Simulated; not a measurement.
## Geometry relaxation, with input and output: CoSi (part 1 of 2)

The run: geometry relaxation of CoSi (P2₁3, 16 atoms in the cell). Method and program: DFT PBE, scalar-relativistic, plane waves, PAW, spin-polarised.

The structure derives from an entry of the Crystallography Open Database. It belongs to a series of runs on one base structure; here: 0 of 8 Co sites taken by Ni, cell and atoms relaxed.

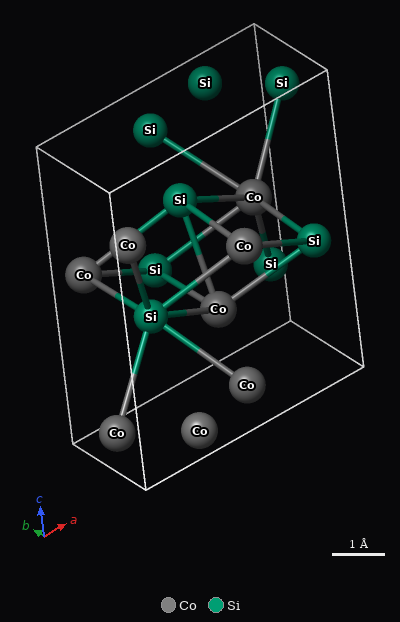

Figure 1. The input geometry (ball-and-stick view of the cell of the calculation, seen slightly off an axis). An atom can appear more than once, as a periodic image. Near neighbours in the periodic cell (some may lie outside the picture): Co has 7 Si at 2.32 to 2.43 Å; Si has 7 Co at 2.32 to 2.43 Å.

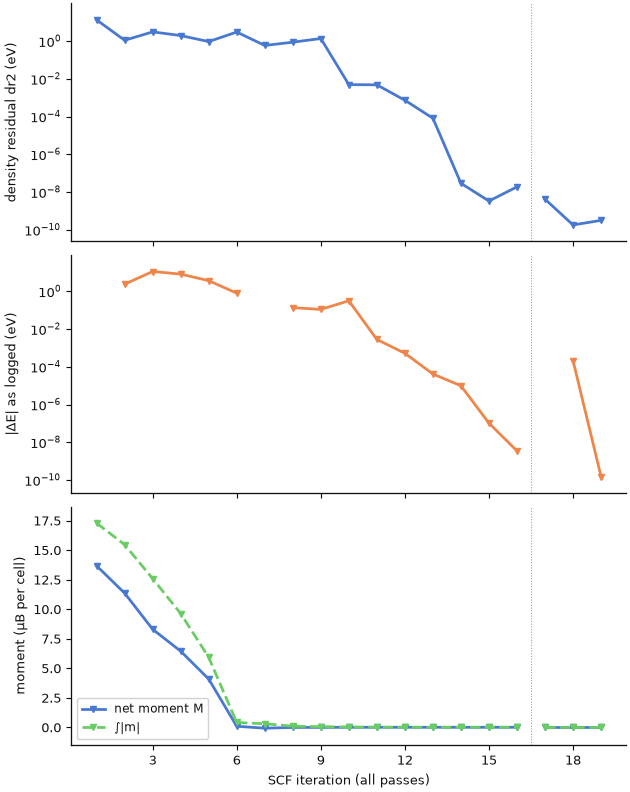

Figure 2. Convergence of the self-consistent field: density residual dr2, size of the energy change and magnetic moment against the SCF iteration. The dotted lines part the SCF passes of the relaxation: geometry steps, rejected trials and re-solves on a re-selected basis. The passes take 16 and 3 iterations. The net moment goes from 13.7 to 0.0 μB per cell, and ∫|m| falls to zero.

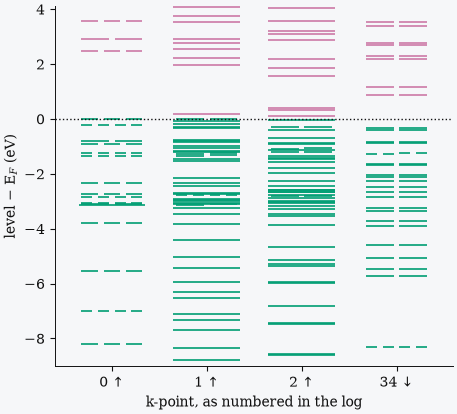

Figure 3. Kohn–Sham levels near the Fermi level (dotted) at the few k-points that the log prints; levels within 0.02 eV of each other stand side by side. The system is metallic on the full mesh.

These pictures come from the run below.

Input file:
```yaml
crystal:
  lattice:
    - [-4.43084907, 4.43084907, 0.0]
    - [0.0, 4.43084907, -4.43084907]
    - [-4.43084907, 0.0, -4.43084907]
  atoms:
    - { symbol: Co, position: [0.5725094558, 0.5725094558, 0.2824716326], spin: 3.0 }
    - { symbol: Co, position: [0.0725094558, 0.0725094558, 0.7824716326], spin: 3.0 }
    - { symbol: Co, position: [0.0725094558, 0.7824716326, 0.5725094558], spin: 3.0 }
    - { symbol: Co, position: [0.5725094558, 0.2824716326, 0.0725094558], spin: 3.0 }
    - { symbol: Co, position: [0.7824716326, 0.5725094558, 0.5725094558], spin: 3.0 }
    - { symbol: Co, position: [0.2824716326, 0.0725094558, 0.0725094558], spin: 3.0 }
    - { symbol: Co, position: [0.5725094558, 0.0725094558, 0.5725094558], spin: 3.0 }
    - { symbol: Co, position: [0.0725094558, 0.5725094558, 0.0725094558], spin: 3.0 }
    - { symbol: Si, position: [0.9215798552, 0.9215798552, 0.2352604344] }
    - { symbol: Si, position: [0.4215798552, 0.4215798552, 0.7352604344] }
    - { symbol: Si, position: [0.4215798552, 0.7352604344, 0.9215798552] }
    - { symbol: Si, position: [0.9215798552, 0.2352604344, 0.4215798552] }
    - { symbol: Si, position: [0.7352604344, 0.9215798552, 0.9215798552] }
    - { symbol: Si, position: [0.2352604344, 0.4215798552, 0.4215798552] }
    - { symbol: Si, position: [0.9215798552, 0.4215798552, 0.9215798552] }
    - { symbol: Si, position: [0.4215798552, 0.9215798552, 0.4215798552] }
basis:
  ecutwfc: 420
kpoints:
  mp_grid: { grid: [8, 8, 8] }
hamiltonian:
  xc: pbe
scf:
  occupations: { method: gaussian, width: 0.1 }
output:
  forces: true
  stress: true
  eigenvalues: true
  populations: true
magnetization:
  spin_polarized: true
relax:
  adjacent_minimum: "off"
  f_tol: 0.015
  max_steps: 60
  cell: { stress_tol: 0.15 }
```

Launch command:
```bash
dft run input.yaml --threads 2 --pin off --max-ram 5120MiB --backend cpu --events-out ev --progress --plain --runs-dir out
```

Output:
```
Engine: dft, aarch64-unknown-linux-gnu
Pseudopotentials: kind: paw
Pseudopotential: Co, paw, valence charge 17, recommended cutoff 420 eV (normal), Co.paw
Pseudopotential: Si, paw, valence charge 4, recommended cutoff 420 eV (normal), Si.paw
Functional definition: PBE
  parameter kappa = 0.804
  parameter beta = 0.06672455060314922
  exchange = pbe_x(kappa = kappa, mu = beta*pi^2/3)
  correlation = pbe_c(beta = beta)
Crystal: 16 atoms, lattice volume = 173.977 Å³
Basis set: ecut = 420 eV, 3479 PW (Γ), exchange–correlation on 90×90×90 points (8 copies of the dense FFT grid, shifted against one another)
Bands: 116, of which v1, the nominal top of the filled ones, is band 84 counted from 1 (83 counted from 0)
Symmetry: 24 space group operations
Space group: P213 (ITA 198), of the structure as read, at distance tolerance 5.6e-5 Å
Magnetic group: BNS 198.9 (UNI 1511), of the structure as read, at distance tolerance 5.6e-5 Å
k-points: 35 of 512 (time reversal used)
Non-local potential: Co, projectors of the file, l = 0: 3, l = 1: 2, l = 2: 3, l = 3: 1
Non-local potential: Si, projectors of the file, l = 0: 2, l = 1: 2, l = 2: 2
PAW form: soft (Blöchl's): semilocal exchange-correlation on the pseudo side does not see the compensation charge
PAW one-centre angular grid: Co, 590 points (default); XC on 64 Gauss nodes
PAW one-centre angular grid: Si, 110 points (default); XC on 64 Gauss nodes
Initial density: superposition of atomic densities (chi_scale 0.1, normalization cell)
Starting moments: Σ|m| = 24 μB on 8 of 16 sites
Initial wavefunctions: pseudopotential atomic-orbital guess
Functional: x = pbe(κ = 0.804, μ = 0.2195149727645171), c = pbe(β = 0.06672455060314922)
SCF iter   1: F=—  HF=-46083.124487 eV  |F-HF|=—  |Δ(HF+E_count)|=         —  Δρ=1.27e-1 (↑1.27e-1 ↓4.14e-2)  dr2=1.35e1  dr2_m=9.34e0  M=13.666 μB ∫|m|=17.280 μB  β_m=0.30  ethr=3.10e-3  ⟨swp⟩=6.0  Hψ=31213  notcnv=0  defer=134
Mixer restart at iter 1: flushing history
preconditioner: auto → Kerker (q_TF=auto, 2.712 Å⁻¹)  [metal: Δε(μ)=0.004 eV  Ē_g=8.990 eV  σ=0.100 eV  W_gap=0.02  n_scr=58 (ndim 8)  ℏωp=28.7 eV  f_vac=0.000  D(μ)=14.09/eV (n_scr^D=168)]
spin=Collinear: Kerker preconditioning applied to the charge; magnetization (m = ρ↑ − ρ↓) channel mixes plain (no charge-response kernel on spin).
SCF iter   2: F=—  HF=-46080.687809 eV  |F-HF|=—  |Δ(HF+E_count)|=    2.44e0  Δρ=8.32e-2 (↑7.85e-2 ↓8.32e-2)  dr2=1.12e0  dr2_m=1.01e1  M=11.354 μB ∫|m|=15.457 μB  β_m=0.56  ethr=3.10e-3  ⟨swp⟩=2.0  Hψ=12945  notcnv=0  defer=1186
SCF iter   3: F=—  HF=-46092.113892 eV  |F-HF|=—  |Δ(HF+E_count)|=    1.14e1  Δρ=9.54e-2 (↑6.10e-2 ↓9.54e-2)  dr2=3.12e0  dr2_m=9.52e0  M=8.293 μB ∫|m|=12.585 μB  β_m=0.42  ethr=6.70e-4  ⟨swp⟩=2.0  Hψ=11785  notcnv=0  defer=1186
SCF iter   4: F=—  HF=-46100.409113 eV  |F-HF|=—  |Δ(HF+E_count)|=    8.30e0  Δρ=6.59e-2 (↑4.08e-2 ↓6.59e-2)  dr2=1.99e0  dr2_m=4.44e0  M=6.441 μB ∫|m|=9.628 μB  β_m=0.57  ethr=6.70e-4  ⟨swp⟩=2.5  Hψ=13496  notcnv=0  defer=1214
SCF iter   5: F=—  HF=-46104.128161 eV  |F-HF|=—  |Δ(HF+E_count)|=    3.72e0  Δρ=3.81e-2 (↑3.81e-2 ↓1.21e-2)  dr2=9.55e-1  dr2_m=9.03e-1  M=4.082 μB ∫|m|=5.919 μB  β_m=0.71  ethr=6.70e-4  ⟨swp⟩=3.2  Hψ=15709  notcnv=0  defer=1220
SCF iter   6: F=—  HF=-46104.936486 eV  |F-HF|=—  |Δ(HF+E_count)|=   8.08e-1  Δρ=3.09e-2 (↑2.26e-2 ↓3.09e-2)  dr2=3.06e0  dr2_m=2.08e-1  M=0.087 μB ∫|m|=0.406 μB  β_m=0.97  ethr=5.68e-4  ⟨swp⟩=2.7  Hψ=13884  notcnv=0  defer=1202
SCF iter   7: F=—  HF=-46105.452154 eV  |F-HF|=—  |Δ(HF+E_count)|=         —  Δρ=3.57e-2 (↑1.98e-2 ↓3.57e-2)  dr2=5.96e-1  dr2_m=1.20e0  M=-0.078 μB ∫|m|=0.298 μB  β_m=0.97  ethr=5.68e-4  ⟨swp⟩=2.0  Hψ=12106  notcnv=0  defer=1205
Mixer restart at iter 7: flushing history
SCF iter   8: F=—  HF=-46105.589700 eV  |F-HF|=—  |Δ(HF+E_count)|=   1.38e-1  Δρ=1.97e-2 (↑1.97e-2 ↓1.37e-2)  dr2=8.85e-1  dr2_m=1.51e-2  M=-0.014 μB ∫|m|=0.089 μB  β_m=0.92  ethr=3.55e-4  ⟨swp⟩=2.0  Hψ=15037  notcnv=0  defer=1205
SCF iter   9: F=—  HF=-46105.702081 eV  |F-HF|=—  |Δ(HF+E_count)|=   1.12e-1  Δρ=2.03e-2 (↑1.71e-2 ↓2.03e-2)  dr2=1.39e0  dr2_m=4.16e-3  M=-0.007 μB ∫|m|=0.049 μB  β_m=0.68  ethr=3.55e-4  ⟨swp⟩=2.9  Hψ=16538  notcnv=0  defer=1208
SCF iter  10: F=—  HF=-46105.384486 eV  |F-HF|=—  |Δ(HF+E_count)|=   3.18e-1  Δρ=1.34e-3 (↑1.34e-3 ↓1.03e-3)  dr2=5.00e-3  dr2_m=7.10e-5  M=-0.002 μB ∫|m|=0.023 μB  β_m=0.84  ethr=3.55e-4  ⟨swp⟩=2.0  Hψ=13730  notcnv=0  defer=1208
SCF iter  11: F=—  HF=-46105.387334 eV  |F-HF|=—  |Δ(HF+E_count)|=   2.85e-3  Δρ=1.08e-3 (↑1.08e-3 ↓1.05e-3)  dr2=4.87e-3  dr2_m=5.45e-7  M=-0.000 μB ∫|m|=0.001 μB  β_m=0.92  ethr=2.98e-6  ⟨swp⟩=2.0  Hψ=15023  notcnv=0  defer=1205
SCF iter  12: F=—  HF=-46105.386810 eV  |F-HF|=—  |Δ(HF+E_count)|=   5.25e-4  Δρ=4.57e-4 (↑4.15e-4 ↓4.57e-4)  dr2=7.41e-4  dr2_m=7.51e-7  M=-0.000 μB ∫|m|=0.001 μB  β_m=0.89  ethr=2.90e-6  ⟨swp⟩=2.0  Hψ=10521  notcnv=0  defer=1205
SCF iter  13: F=—  HF=-46105.386768 eV  |F-HF|=—  |Δ(HF+E_count)|=   4.21e-5  Δρ=1.57e-4 (↑1.22e-4 ↓1.57e-4)  dr2=8.23e-5  dr2_m=4.91e-7  M=-0.000 μB ∫|m|=0.000 μB  β_m=0.94  ethr=4.41e-7  ⟨swp⟩=1.0  Hψ=8175  notcnv=0  defer=1205
SCF iter  14: F=—  HF=-46105.386758 eV  |F-HF|=—  |Δ(HF+E_count)|=   9.92e-6  Δρ=2.83e-6 (↑2.83e-6 ↓2.77e-6)  dr2=2.93e-8  dr2_m=5.86e-10  M=0.000 μB ∫|m|=0.000 μB  β_m=0.97  ethr=4.90e-8  ⟨swp⟩=2.4  Hψ=9995  notcnv=0  defer=1205
SCF iter  15: F=—  HF=-46105.386758 eV  |F-HF|=—  |Δ(HF+E_count)|=   1.04e-7  Δρ=1.17e-6 (↑1.07e-6 ↓1.17e-6)  dr2=3.37e-9  dr2_m=3.71e-10  M=0.000 μB ∫|m|=0.000 μB  β_m=0.99  ethr=1.74e-11  ⟨swp⟩=3.0  Hψ=14664  notcnv=0  defer=1205
SCF iter  16: F=-46105.386758 eV  HF=-46105.386758 eV  |F-HF|=1.61e-8  |Δ(HF+E_count)|=   3.51e-9  Δρ=2.06e-6 (↑1.99e-6 ↓2.06e-6)  dr2=1.91e-8  dr2_m=2.43e-12  M=-0.000 μB ∫|m|=0.000 μB  ethr=2.00e-12  ⟨swp⟩=7.8  Hψ=37323  notcnv=0
WARN: the starting moments were not kept: the SCF closed with an absolute magnetisation of 2.2e-6 μB, where they sum to 24 μB in size (8 sites). That is at most 0.1 of that sum. Measured as dr2_m measures the in/out step, that magnetisation stands 8.1e-13 eV from none, at or under the dr2_threshold of 1.0e-7 eV: it is no larger than a step whose dr2_m would equal this threshold. The system may hold no moment; this SCF shows only that its start led to no more than that. To try another start: raise the starting moments (crystal.atoms[].spin, magnetization.per_species, magnetization.initial_magnetization, or on a non-collinear deck that types none of these the spinor_matrix: blocks that start its atoms; where the total moment is fixed, keep their sum and leave initial_magnetization as it is; typed ones take the place of any that the run laid by itself, positive ones on a crystal's lanthanoids without a Hubbard term where scf.initial_density.shell_occupations: [] is typed) or, if the notice of its spin-set hold's release reads "site moments contracting" or "site moments show no strong build", lengthen the hold (scf.mixing.spin_hold: { on: { confirm: 4 } }). Each may lead to a state that holds a moment. A second SCF, from the converged charge density, with the starting moments and any scf.initial_density.shell_occupations laid on it anew, would have followed, and was not run: the deck does not ask for one (magnetization.retry_lost_moments is false, the default). To let it run, set magnetization.retry_lost_moments: true and run the deck again, where that key's refused combinations let it; where memory then withholds it, that run's warning says so.
SCF 1 converged in 16 iterations: F = -46105.386758 eV  dr2 = 1.91e-8
  greatest PAW one-centre occupation: 1.000 electrons in one spin orbital (limit 2), on the Co atom at site 7 (counted from 0), in its partial waves of l = 1
relax step   1: F+E_penalty+E_count = -46105.38675776 eV  Δ(F+E_penalty+E_count) = +0.000e0 eV  max|allowed force component| = 8.466e-4 eV/Å  Δτ_max = 0.0000 Å  P = -0.033 GPa  Ω = 173.977 Å³  (16 SCF iters, dr2 threshold 1.00e-7 eV, accepted)
Initial density: handed on by an earlier stage of this run
Starting moments: Σ|m| = 24 μB on 8 of 16 sites; this step starts from the density that it was given
Initial wavefunctions: pseudopotential atomic-orbital guess (no wavefunctions were taken with the density)
iter 1 solved again at ethr=1.21e-7 eV; its pass at ethr=3.10e-3 eV (dr2=2.03e-4 eV) is discarded
SCF iter   1: F=—  HF=-46105.386542 eV  |F-HF|=—  |Δ(HF+E_count)|=         —  Δρ=1.06e-6 (↑9.79e-7 ↓1.06e-6)  dr2=4.23e-9  dr2_m=2.95e-12  M=-0.000 μB ∫|m|=0.000 μB  β_m=0.65  ethr=1.21e-7  ⟨swp⟩=3.1  Hψ=54399  notcnv=0
eigensolver tolerance schedule: the retry pair's looser diagonalisation over-reported the residual by 47995.26 of it (diagonalisation noise at an unbounded share of the residual, at the tolerance the schedule requests for it); recorded, not acted on — ethr = c·dr2/N_el stays at c = 1.0e-1
preconditioner: auto → Resta (q_TF=auto, 2.712 Å⁻¹)  ε∞=11.8  [insulator: Δε(μ)=0.139 eV  Ē_g=8.724 eV  σ=0.100 eV  W_gap=0.54  n_scr=58 (ndim 8)  ℏωp=28.7 eV  f_vac=0.000  D(μ)=2.72/eV (n_scr^D=14)  ε∞_Penn≈11.8]
spin=Collinear: Resta preconditioning applied to the charge; magnetization (m = ρ↑ − ρ↓) channel mixes plain (no charge-response kernel on spin).
SCF iter   2: F=—  HF=-46105.386758 eV  |F-HF|=—  |Δ(HF+E_count)|=   2.15e-4  Δρ=2.71e-7 (↑2.71e-7 ↓2.31e-7)  dr2=1.82e-10  dr2_m=8.81e-13  M=-0.000 μB ∫|m|=0.000 μB  β_m=0.43  ethr=2.52e-12  ⟨swp⟩=3.6  Hψ=20057  notcnv=0
SCF iter   3: F=-46105.386758 eV  HF=-46105.386758 eV  |F-HF|=2.47e-10  |Δ(HF+E_count)|=  1.53e-10  Δρ=2.28e-7 (↑2.01e-7 ↓2.28e-7)  dr2=3.19e-10  dr2_m=4.05e-13  M=-0.000 μB ∫|m|=0.000 μB  ethr=1.00e-12  ⟨swp⟩=4.4  Hψ=27208  notcnv=0
the starting moments were not kept: the SCF closed with an absolute magnetisation of 9.9e-7 μB, where they sum to 24 μB in size (8 sites). That is at most 0.1 of that sum. Measured as dr2_m measures the in/out step, that magnetisation stands 1.6e-13 eV from none, at or under the dr2_threshold of 1.4e-9 eV: it is no larger than a step whose dr2_m would equal this threshold.
SCF 2 converged in 3 iterations: F = -46105.386758 eV  dr2 = 3.19e-10
  greatest PAW one-centre occupation: 1.000 electrons in one spin orbital (limit 2), on the Co atom at site 1 (counted from 0), in its partial waves of l = 1
```

Time and hardware: the PBE cell relaxation behind this (16 atoms in its input) took 5.6 min on 2 threads of Arm Neoverse V1, with a peak memory of 1.2 GiB. The host was shared, so the time is rough. The program was a development build.
